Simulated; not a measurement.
# CH9NOSi2: a spread of methods and bases

How do the results and run time of CH9NOSi2 respond when the settings are drawn wide?

Method: the settings change from run to run; program: unnamed code, Gaussian basis.

### 1 The relaxed structure

The structure was relaxed beforehand with PBE0-D4 in a triple-zeta def2 set.

SMILES `C[SiH](N)[SiH2]O`, 14 atoms, charge 0, spin multiplicity 1.

Atoms are counted from 1 here; the program's logs count them from 0.

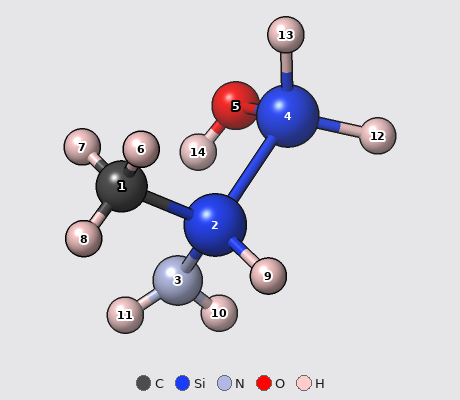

The structure; carbon dark grey, silicon blue, nitrogen light blue, oxygen red, hydrogen pink; atoms are numbered from 1 in the order of the file.

### 2 SPW92/aug-cc-pVTZ

Options: charge +1, multiplicity 2, atoms shaken by 0.03 Å.

in.yaml

```yaml
crystal:
  periodic: [false, false, false]
  atoms:
    - {symbol: C, position_ang: [-1.428052, -0.305305, 1.356215]}
    - {symbol: Si, position_ang: [0.288627, 0.170711, 0.717533]}
    - {symbol: N, position_ang: [1.082417, -1.397885, 0.081633]}
    - {symbol: Si, position_ang: [0.296476, 1.382572, -1.280289]}
    - {symbol: O, position_ang: [0.174470, 0.243640, -2.463304]}
    - {symbol: H, position_ang: [-1.905075, 0.615063, 1.607731]}
    - {symbol: H, position_ang: [-2.063598, -0.701577, 0.474601]}
    - {symbol: H, position_ang: [-1.353787, -1.028032, 2.111824]}
    - {symbol: H, position_ang: [1.023848, 0.796947, 1.803351]}
    - {symbol: H, position_ang: [2.052431, -1.341329, -0.120181]}
    - {symbol: H, position_ang: [0.787570, -2.160901, 0.585050]}
    - {symbol: H, position_ang: [1.542188, 2.244556, -1.467396]}
    - {symbol: H, position_ang: [-0.911840, 2.329866, -1.360416]}
    - {symbol: H, position_ang: [0.346897, -0.681650, -2.119878]}
basis:
  gaussian: {orbitals: aug-cc-pVTZ}
total_charge: 1
magnetization: {spin_polarized: true, initial_magnetization: 1}
hamiltonian: {xc: {name: SPW92}}
```

On the command line:

```bash
> dft run in.yaml --threads 4 --pin off --events-out ev --progress --plain --max-ram 10444MiB
```

The program printed:

```text
Functional definition: SPW92
  name "SPW92"
  cite "Dirac, Proc. Camb. Phil. Soc. 26, 376 (1930) doi:10.1017/S0305004100016108"
  cite "Slater, Phys. Rev. 81, 385 (1951) doi:10.1103/PhysRev.81.385"
  cite "Perdew & Wang, Phys. Rev. B 45, 13244 (1992) doi:10.1103/PhysRevB.45.13244"
  exchange = slater_x
  correlation = pw_c
1865 factors; their error is unknown
mean field evaluation 1: about -20330.8462 eV, gradient 1.0e2 eV
mean field evaluation 2: about -20079.2242 eV, gradient 2.1e2 eV
mean field evaluation 4: about -20361.1598 eV, gradient 3.9e1 eV
mean field evaluation 8: about -20368.7743 eV, gradient 1.2e1 eV
mean field evaluation 16: about -20369.8565 eV, gradient 2.3e-1 eV
mean field evaluation 32: about -20369.8566 eV, gradient 2.4e-5 eV
mean field evaluation 64: about -20369.3376 eV, gradient 3.7e-1 eV
mean field -20369.85660555 eV, -748.5784230692 hartree, gradient 2.4e-5 eV, S^2 0.751562; 5 other end points of the search recorded, 0 dependent functions left out
reference -20369.85666579 eV, -748.5784252830 hartree; 29, 28 occupied and 416, 417 virtual orbitals, 1865 factors
Total energy: -20369.85666579 eV, -748.5784252830 hartree
```

It took 17 s on 4 threads of Intel Xeon Platinum 8488C, shared host; peak memory 1.5 GiB.

⟨S²⟩ 0.752.

### 3 rPW86-PBE/cc-pVTZ-DK

Options: the search for lower states set to off.

in.yaml

```yaml
crystal:
  periodic: [false, false, false]
  atoms:
    - {symbol: C, position_ang: [-1.404806, -0.304305, 1.299631]}
    - {symbol: Si, position_ang: [0.314366, 0.124179, 0.701995]}
    - {symbol: N, position_ang: [1.036091, -1.358477, 0.123462]}
    - {symbol: Si, position_ang: [0.283632, 1.384928, -1.281401]}
    - {symbol: O, position_ang: [0.166514, 0.220444, -2.455975]}
    - {symbol: H, position_ang: [-1.921962, 0.593295, 1.646658]}
    - {symbol: H, position_ang: [-1.998229, -0.747959, 0.496950]}
    - {symbol: H, position_ang: [-1.367954, -1.010910, 2.133444]}
    - {symbol: H, position_ang: [1.064297, 0.770125, 1.824827]}
    - {symbol: H, position_ang: [2.017191, -1.348249, -0.116214]}
    - {symbol: H, position_ang: [0.826655, -2.209480, 0.625585]}
    - {symbol: H, position_ang: [1.513589, 2.207234, -1.478398]}
    - {symbol: H, position_ang: [-0.878325, 2.309825, -1.392456]}
    - {symbol: H, position_ang: [0.336043, -0.659851, -2.099310]}
basis:
  gaussian: {orbitals: cc-pVTZ-DK}
hamiltonian: {xc: {name: rPW86-PBE}}
scf: {lower_state_search: off}
```

Same command.

The program printed:

```text
Functional definition: rPW86-PBE
  name "rPW86-PBE"
  cite "Murray, Lee & Langreth, J. Chem. Theory Comput. 5, 2754 (2009) doi:10.1021/ct900365q"
  cite "Perdew, Burke & Ernzerhof, Phys. Rev. Lett. 77, 3865 (1996) doi:10.1103/PhysRevLett.77.3865"
  parent pbe
  exchange = rpw86_x
  correlation = pbe_c
these checks for a lower state are left out or cut short: stability, starts, cluster_reference, orbital_swaps, neighbouring_geometries, increment
1588 factors; their error is unknown
mean field evaluation 1: about -20519.9903 eV, gradient 1.1e2 eV
mean field evaluation 2: about -20434.9730 eV, gradient 2.1e2 eV
mean field evaluation 4: about -20541.6347 eV, gradient 2.3e1 eV
mean field evaluation 8: about -20542.6766 eV, gradient 1.5e-1 eV
mean field evaluation 16: about -20542.6103 eV, gradient 2.3e-4 eV
mean field -20542.61028684 eV, -754.9270037599 hartree, gradient 4.7e-6 eV, S^2 0.000000; 0 other end points of the search recorded, 0 dependent functions left out
reference -20542.61041857 eV, -754.9270086009 hartree; 29, 29 occupied and 255, 255 virtual orbitals, 1588 factors
Total energy: -20542.61041857 eV, -754.9270086009 hartree
Relativity: scalar
Checks for a lower state left out: stability, starts, cluster_reference, orbital_swaps, neighbouring_geometries, increment
```

It took 2.5 s on 4 threads of Intel Xeon Platinum 8488C, shared host.

### 4 B3LYP/def2-TZVPD

Options: charge -1, multiplicity 2, density fitting with cc-pVTZ-jkfit, a point charge of 2.00 e beside it.

in.yaml: that of step 3 with these lines changed.

```diff
@@ -18,4 +18,6 @@
 basis:
-  gaussian: {orbitals: cc-pVTZ-DK}
-hamiltonian: {xc: {name: rPW86-PBE}}
-scf: {lower_state_search: off}
+  gaussian: {orbitals: def2-TZVPD, fitting: {mean_field: cc-pVTZ-jkfit}, point_charges: [{charge: 2.00, position_ang: [6.057, -0.479, 0.137]}]}
+total_charge: -1
+magnetization: {spin_polarized: true, initial_magnetization: 1}
+hamiltonian: {xc: {name: B3LYP}}
+output: {forces: true}
```

Same command.

The program printed:

```text
Functional definition: B3LYP
  name "B3LYP"
  cite "Stephens, Devlin, Chabalowski & Frisch, J. Phys. Chem. 98, 11623 (1994) doi:10.1021/j100096a001"
  cite "Becke, Phys. Rev. A 38, 3098 (1988) doi:10.1103/PhysRevA.38.3098"
  cite "Lee, Yang & Parr, Phys. Rev. B 37, 785 (1988) doi:10.1103/PhysRevB.37.785"
  cite "Vosko, Wilk & Nusair, Can. J. Phys. 58, 1200 (1980) doi:10.1139/p80-159"
  parameter a0 = 0.2
  parameter ax = 0.72
  parameter ac = 0.81
  exchange = (1 - a0 - ax)*slater_x + ax*b88_x + a0*exact_x
  correlation = (1 - ac)*vwn_rpa_c + ac*lyp_c
749 factors; integrals over basis functions are off by at most 7.0e-1 eV
mean field evaluation 1: about -20480.6821 eV, gradient 4.9e1 eV
mean field evaluation 2: about -20467.0683 eV, gradient 7.4e1 eV
mean field evaluation 4: about -20490.0775 eV, gradient 3.6e0 eV
mean field evaluation 8: about -20490.1335 eV, gradient 1.2e-1 eV
mean field evaluation 16: about -20490.1335 eV, gradient 3.5e-5 eV
mean field -20490.13353373 eV, -752.9985186533 hartree, gradient 3.5e-5 eV, S^2 0.750180; 0 other end points of the search recorded, 0 dependent functions left out
the calculation of the forces begins
reference -20490.13389726 eV, -752.9985320127 hartree; 30, 29 occupied and 251, 252 virtual orbitals, 749 factors
Total energy: -20490.13389726 eV, -752.9985320127 hartree
Atom 0 at    -1.404806    -0.304305     1.299631 Å, force     0.112754     0.279158    -0.035851 eV/Å
Atom 1 at     0.314366     0.124179     0.701995 Å, force     1.396122    -0.817519    -0.101531 eV/Å
Atom 2 at     1.036091    -1.358477     0.123462 Å, force     0.312230     0.006570    -0.319939 eV/Å
Atom 3 at     0.283632     1.384928    -1.281401 Å, force    -0.225825     0.244017     0.360757 eV/Å
Atom 4 at     0.166514     0.220444    -2.455975 Å, force     0.002240    -0.007802    -0.195270 eV/Å
Atom 5 at    -1.921962     0.593295     1.646658 Å, force     0.056602     0.055076    -0.066525 eV/Å
Atom 6 at    -1.998229    -0.747959     0.496950 Å, force     0.001917     0.021214    -0.000924 eV/Å
Atom 7 at    -1.367954    -1.010910     2.133444 Å, force    -0.023924    -0.001205    -0.028965 eV/Å
Atom 8 at     1.064297     0.770125     1.824827 Å, force     0.175764     0.112086    -0.242873 eV/Å
Atom 9 at     2.017191    -1.348249    -0.116214 Å, force     1.497732     0.439178     0.621321 eV/Å
Atom 10 at     0.826655    -2.209480     0.625585 Å, force     0.085660     0.066665    -0.117459 eV/Å
Atom 11 at     1.513589     2.207234    -1.478398 Å, force     0.073572    -0.064672     0.000402 eV/Å
Atom 12 at    -0.878325     2.309825    -1.392456 Å, force     0.071561    -0.058642     0.065325 eV/Å
Atom 13 at     0.336043    -0.659851    -2.099310 Å, force     0.080297    -0.132904     0.055904 eV/Å
Dipole moment:    -3.477310     0.398837    -0.042487 e Å
```

Wall time 6 s (4 threads of Intel Xeon Platinum 8488C, shared host); peak memory 0.72 GiB.

Largest force 1.680 eV/Å, ⟨S²⟩ 0.750.

### 5 PBE0/cc-pVTZ

Set apart from the defaults: atoms shaken by 0.15 Å, D3(BJ) dispersion, high accuracy.

in.yaml

```yaml
crystal:
  periodic: [false, false, false]
  atoms:
    - {symbol: C, position_ang: [-1.385145, -0.558276, 1.265547]}
    - {symbol: Si, position_ang: [0.166341, 0.258821, 0.602676]}
    - {symbol: N, position_ang: [1.202317, -1.578241, 0.276841]}
    - {symbol: Si, position_ang: [0.429198, 1.110914, -1.434149]}
    - {symbol: O, position_ang: [0.023882, 0.133489, -2.513185]}
    - {symbol: H, position_ang: [-1.800776, 0.426348, 1.544048]}
    - {symbol: H, position_ang: [-1.823672, -0.502383, 0.615265]}
    - {symbol: H, position_ang: [-1.557632, -0.718764, 2.301033]}
    - {symbol: H, position_ang: [1.029443, 0.902213, 1.633565]}
    - {symbol: H, position_ang: [2.145286, -1.312100, -0.131942]}
    - {symbol: H, position_ang: [1.173474, -2.214269, 0.305186]}
    - {symbol: H, position_ang: [1.588675, 2.196486, -1.682202]}
    - {symbol: H, position_ang: [-0.883358, 2.405598, -1.402802]}
    - {symbol: H, position_ang: [0.077749, -0.550761, -2.149632]}
basis:
  gaussian: {orbitals: cc-pVTZ}
hamiltonian: {xc: {name: PBE0}, dispersion: d3bj}
accuracy: high
output: {forces: true}
```

Launched as before.

The program printed:

```text
Functional definition: PBE0
  name "PBE0"
  cite "Adamo & Barone, J. Chem. Phys. 110, 6158 (1999) doi:10.1063/1.478522"
  cite "Perdew, Burke & Ernzerhof, Phys. Rev. Lett. 77, 3865 (1996) doi:10.1103/PhysRevLett.77.3865"
  parent pbe
  parameter a = 0.25
  parameter kappa = 0.804
  parameter beta = 0.06672455060314922
  exchange = (1 - a)*pbe_x(kappa = kappa, mu = beta*pi^2/3) + a*exact_x
  correlation = pbe_c(beta = beta)
5051 factors; integrals over basis functions are off by at most 2.3e-8 eV
mean field evaluation 1: about -20428.6652 eV, gradient 1.1e2 eV
mean field evaluation 2: about -20338.2589 eV, gradient 1.8e2 eV
mean field evaluation 4: about -20450.6716 eV, gradient 1.5e1 eV
mean field evaluation 8: about -20451.1684 eV, gradient 5.1e-1 eV
mean field evaluation 16: about -20451.3602 eV, gradient 3.4e-4 eV
mean field -20451.36018250 eV, -751.5736242771 hartree, gradient 4.7e-8 eV, S^2 0.000000; 0 other end points of the search recorded, 0 dependent functions left out
the calculation of the forces begins
reference -20451.36018600 eV, -751.5736244056 hartree; 29, 29 occupied and 255, 255 virtual orbitals, 5051 factors
Total energy: -20451.65863968 eV, -751.5845923761 hartree
Atom 0 at    -1.385145    -0.558276     1.265547 Å, force    14.974017     3.564373    20.347881 eV/Å
Atom 1 at     0.166341     0.258821     0.602676 Å, force     2.808634    -5.922779     2.014569 eV/Å
Atom 2 at     1.202317    -1.578241     0.276841 Å, force     5.210853    69.891410    -4.542369 eV/Å
Atom 3 at     0.429198     1.110914    -1.434149 Å, force    -0.299515     9.375512     3.048047 eV/Å
Atom 4 at     0.023882     0.133489    -2.513185 Å, force    -2.128050    12.570584   -12.198053 eV/Å
Atom 5 at    -1.800776     0.426348     1.544048 Å, force    -0.164210     1.479076     0.105407 eV/Å
Atom 6 at    -1.823672    -0.502383     0.615265 Å, force   -16.055638    -1.335780   -21.643345 eV/Å
Atom 7 at    -1.557632    -0.718764     2.301033 Å, force     0.145635    -2.246205     0.420754 eV/Å
Atom 8 at     1.029443     0.902213     1.633565 Å, force    -0.216800     0.295390    -0.014275 eV/Å
Atom 9 at     2.145286    -1.312100    -0.131942 Å, force    -1.769634    -0.544186     0.862375 eV/Å
Atom 10 at     1.173474    -2.214269     0.305186 Å, force    -4.476901   -65.677680     3.559420 eV/Å
Atom 11 at     1.588675     2.196486    -1.682202 Å, force    -0.761935    -1.604264     0.241031 eV/Å
Atom 12 at    -0.883358     2.405598    -1.402802 Å, force     1.733247    -1.793336     0.055152 eV/Å
Atom 13 at     0.077749    -0.550761    -2.149632 Å, force     1.000298   -18.052113     7.743405 eV/Å
Dipole moment:    -0.104010     0.006037     0.232335 e Å
```

It took 19 s on 4 threads of Intel Xeon Platinum 8488C, shared host; peak memory 2.5 GiB.

Largest force 70.232 eV/Å, dipole 1.22 D.

### 6 PBE0-DH/aug-pcseg-2

Set apart from the defaults: charge +1, multiplicity 2, atoms shaken by 0.15 Å.

in.yaml

```yaml
crystal:
  periodic: [false, false, false]
  atoms:
    - {symbol: C, position_ang: [-1.517431, -0.596075, 1.245998]}
    - {symbol: Si, position_ang: [0.413880, 0.153103, 0.690151]}
    - {symbol: N, position_ang: [1.095126, -1.564451, 0.077624]}
    - {symbol: Si, position_ang: [0.521011, 1.460747, -1.212424]}
    - {symbol: O, position_ang: [0.450636, 0.208655, -2.320650]}
    - {symbol: H, position_ang: [-1.890821, 0.394408, 1.810912]}
    - {symbol: H, position_ang: [-1.918558, -0.693616, 0.175052]}
    - {symbol: H, position_ang: [-1.352088, -1.124235, 2.332535]}
    - {symbol: H, position_ang: [0.916831, 0.626073, 1.845364]}
    - {symbol: H, position_ang: [1.867951, -1.400256, -0.132588]}
    - {symbol: H, position_ang: [0.825498, -2.340674, 0.696210]}
    - {symbol: H, position_ang: [1.387171, 2.152298, -1.393719]}
    - {symbol: H, position_ang: [-1.001243, 2.112763, -1.302278]}
    - {symbol: H, position_ang: [0.402097, -0.506336, -1.935837]}
basis:
  gaussian: {orbitals: aug-pcseg-2}
total_charge: 1
magnetization: {spin_polarized: true, initial_magnetization: 1}
hamiltonian: {xc: {name: PBE0-DH}}
output: {forces: true}
```

Launched as before.

The program printed:

```text
Functional definition: PBE0-DH
  name "PBE0-DH"
  cite "Brémond & Adamo, J. Chem. Phys. 135, 024106 (2011) doi:10.1063/1.3604569"
  cite "Perdew, Burke & Ernzerhof, Phys. Rev. Lett. 77, 3865 (1996) doi:10.1103/PhysRevLett.77.3865"
  parameter a = 1/2
  parameter c = 1/8
  exchange = (1 - a)*pbe_x + a*exact_x
  correlation = (1 - c)*pbe_c + c*(mp2_os + mp2_ss)
2690 factors; integrals over basis functions are off by at most 9.4e-4 eV
mean field evaluation 1: about -20427.0838 eV, gradient 7.1e1 eV
mean field evaluation 2: about -20427.1884 eV, gradient 7.1e1 eV
mean field evaluation 4: about -20443.1546 eV, gradient 2.5e1 eV
mean field evaluation 8: about -20447.0980 eV, gradient 1.5e0 eV
mean field evaluation 16: about -20447.4786 eV, gradient 1.4e0 eV
mean field evaluation 32: about -20446.5306 eV, gradient 1.1e1 eV
mean field evaluation 64: about -20429.7340 eV, gradient 5.6e1 eV
mean field evaluation 96: about -20447.6303 eV, gradient 1.6e-1 eV
mean field -20447.63060078 eV, -751.4365646767 hartree, gradient 4.1e-6 eV, S^2 0.758321; 6 other end points of the search recorded, 0 dependent functions left out
13 core orbitals not correlated: weight in the atoms' cores, before any rotation towards them, 1.000 or more for the frozen orbitals, at most 0.000 for the correlated occupied ones
reference -20447.63063313 eV, -751.4365658657 hartree; 16, 15 occupied and 416, 417 virtual orbitals, 2690 factors
second order -27.97056640 eV of doubles, -0.00000000 eV of singles
the calculation of the forces begins
Total energy: -20451.12695393 eV, -751.5650532852 hartree
Atom 0 at    -1.517431    -0.596075     1.245998 Å, force     2.515768     4.075645     2.157409 eV/Å
Atom 1 at     0.413880     0.153103     0.690151 Å, force    -4.641549    -2.739971    -1.978970 eV/Å
Atom 2 at     1.095126    -1.564451     0.077624 Å, force   -15.591521    -0.555127     7.721555 eV/Å
Atom 3 at     0.521011     1.460747    -1.212424 Å, force   -14.390223    -8.952623     0.763003 eV/Å
Atom 4 at     0.450636     0.208655    -2.320650 Å, force     1.255306    11.567718    -5.131107 eV/Å
Atom 5 at    -1.890821     0.394408     1.810912 Å, force     0.304767    -1.743155    -2.074608 eV/Å
Atom 6 at    -1.918558    -0.693616     0.175052 Å, force    -0.304639    -0.953182     2.517722 eV/Å
Atom 7 at    -1.352088    -1.124235     2.332535 Å, force    -0.634369    -0.233596    -3.675162 eV/Å
Atom 8 at     0.916831     0.626073     1.845364 Å, force     1.965977     0.485195     2.968062 eV/Å
Atom 9 at     1.867951    -1.400256    -0.132588 Å, force    16.212889     1.678857    -5.474257 eV/Å
Atom 10 at     0.825498    -2.340674     0.696210 Å, force     0.329920    -0.057869    -1.148481 eV/Å
Atom 11 at     1.387171     2.152298    -1.393719 Å, force    11.666703     9.396856    -2.228411 eV/Å
Atom 12 at    -1.001243     2.112763    -1.302278 Å, force     2.238293    -0.509621     0.434239 eV/Å
Atom 13 at     0.402097    -0.506336    -1.935837 Å, force    -0.927320   -11.459129     5.149006 eV/Å
Dipole moment:     0.500258    -0.701945     0.893071 e Å
```

Run time: 3 min. Hardware: 4 threads of Intel Xeon Platinum 8488C, shared host; peak memory 4 GiB.

Largest force 17.408 eV/Å, ⟨S²⟩ 0.758.

### 7 wB97X-V/def2-SVPD

Options: unrestricted orbitals, atoms shaken by 0.15 Å.

in.yaml

```yaml
crystal:
  periodic: [false, false, false]
  atoms:
    - {symbol: C, position_ang: [-1.676136, -0.432066, 1.552082]}
    - {symbol: Si, position_ang: [0.386542, 0.115222, 0.680877]}
    - {symbol: N, position_ang: [1.059968, -1.478718, 0.133729]}
    - {symbol: Si, position_ang: [0.527810, 1.384123, -1.144561]}
    - {symbol: O, position_ang: [0.306407, 0.146978, -2.562926]}
    - {symbol: H, position_ang: [-1.879866, 0.480475, 1.652551]}
    - {symbol: H, position_ang: [-2.142399, -0.747921, 0.233132]}
    - {symbol: H, position_ang: [-1.376342, -1.060836, 2.009485]}
    - {symbol: H, position_ang: [1.135334, 1.000153, 1.592592]}
    - {symbol: H, position_ang: [2.278972, -1.476321, -0.419924]}
    - {symbol: H, position_ang: [0.842708, -2.211462, 0.670388]}
    - {symbol: H, position_ang: [1.497395, 2.472828, -1.473487]}
    - {symbol: H, position_ang: [-1.022402, 2.292242, -1.461776]}
    - {symbol: H, position_ang: [0.440491, -0.459534, -2.213828]}
basis:
  gaussian: {orbitals: def2-SVPD}
magnetization: {spin_polarized: true, initial_magnetization: 0}
hamiltonian: {xc: {name: wB97X-V}}
output: {forces: true}
```

The command is unchanged.

The program printed:

```text
Functional definition: wB97X-V
  name "wB97X-V"
  cite "Mardirossian & Head-Gordon, Phys. Chem. Chem. Phys. 16, 9904 (2014) doi:10.1039/C3CP54374A"
  cite "Becke, J. Chem. Phys. 107, 8554 (1997) doi:10.1063/1.475007"
  cite "Vydrov & Van Voorhis, J. Chem. Phys. 133, 244103 (2010) doi:10.1063/1.3521275"
  parameter omega = 0.3/bohr
  parameter cx = 0.167
  parameter cx1 = 0.603
  parameter cx2 = 1.194
  parameter css0 = 0.556
  parameter css1 = -0.257
  parameter cos0 = 1.219
  parameter cos1 = -1.850
  parameter b = 6.0
  parameter c = 0.01
  exchange = spin_sum(e_x_unif_sr(omega)*poly(b97_u_x, 1 - cx, cx1, cx2)) + cx*exact_x_sr(omega) + exact_x_lr(omega)
  correlation = spin_sum(e_c_pw_same_spin*poly(b97_u_same, css0, css1))
      + integral(e_c_pw_opposite_spin*poly(b97_u_opposite, cos0, cos1)) + vv10(b, c)
1579 factors; their error is unknown
705 factors; integrals over basis functions are off by at most 7.7e-6 eV
mean field evaluation 1: about -20442.8520 eV, gradient 5.2e1 eV
mean field evaluation 2: about -20437.9357 eV, gradient 6.4e1 eV
mean field evaluation 4: about -20454.3502 eV, gradient 3.1e0 eV
mean field evaluation 8: about -20454.3995 eV, gradient 5.8e-2 eV
mean field evaluation 16: about -20454.4639 eV, gradient 1.5e-4 eV
mean field -20454.46393501 eV, -751.6876850780 hartree, gradient 5.0e-5 eV, S^2 0.000000; 0 other end points of the search recorded, 0 dependent functions left out
the calculation of the forces begins
reference -20454.46393214 eV, -751.6876849725 hartree; 29, 29 occupied and 154, 154 virtual orbitals, 1579 factors
Total energy: -20454.46393214 eV, -751.6876849725 hartree
Atom 0 at    -1.676136    -0.432066     1.552082 Å, force    -2.398976     7.889732   -19.848209 eV/Å
Atom 1 at     0.386542     0.115222     0.680877 Å, force    -1.543372    -2.537265     1.105590 eV/Å
Atom 2 at     1.059968    -1.478718     0.133729 Å, force     5.246307     5.649940    -4.648761 eV/Å
Atom 3 at     0.527810     1.384123    -1.144561 Å, force    -4.299327     0.820300    -5.188933 eV/Å
Atom 4 at     0.306407     0.146978    -2.562926 Å, force    -5.503671    31.901962   -13.942803 eV/Å
Atom 5 at    -1.879866     0.480475     1.652551 Å, force    -2.645906     7.681428     2.229747 eV/Å
Atom 6 at    -2.142399    -0.747921     0.233132 Å, force     1.248994     0.595508     4.644140 eV/Å
Atom 7 at    -1.376342    -1.060836     2.009485 Å, force     6.128802   -15.281669    11.917352 eV/Å
Atom 8 at     1.135334     1.000153     1.592592 Å, force     0.277496    -0.154623     0.848965 eV/Å
Atom 9 at     2.278972    -1.476321    -0.419924 Å, force    -5.338797    -0.308171     2.737170 eV/Å
Atom 10 at     0.842708    -2.211462     0.670388 Å, force    -0.401169    -4.178485     2.603473 eV/Å
Atom 11 at     1.497395     2.472828    -1.473487 Å, force     0.343849    -0.443956     0.243521 eV/Å
Atom 12 at    -1.022402     2.292242    -1.461776 Å, force     2.469255    -1.320962     0.896973 eV/Å
Atom 13 at     0.440491    -0.459534    -2.213828 Å, force     6.416515   -30.313739    16.401774 eV/Å
Dipole moment:     0.414652    -0.222896     0.734599 e Å
```

Wall time 12 s (4 threads of Intel Xeon Platinum 8488C, shared host); peak memory 1 GiB.

Largest force 35.248 eV/Å, dipole 4.19 D, ⟨S²⟩ 0.000.

(Continued in part 2 of 2.)
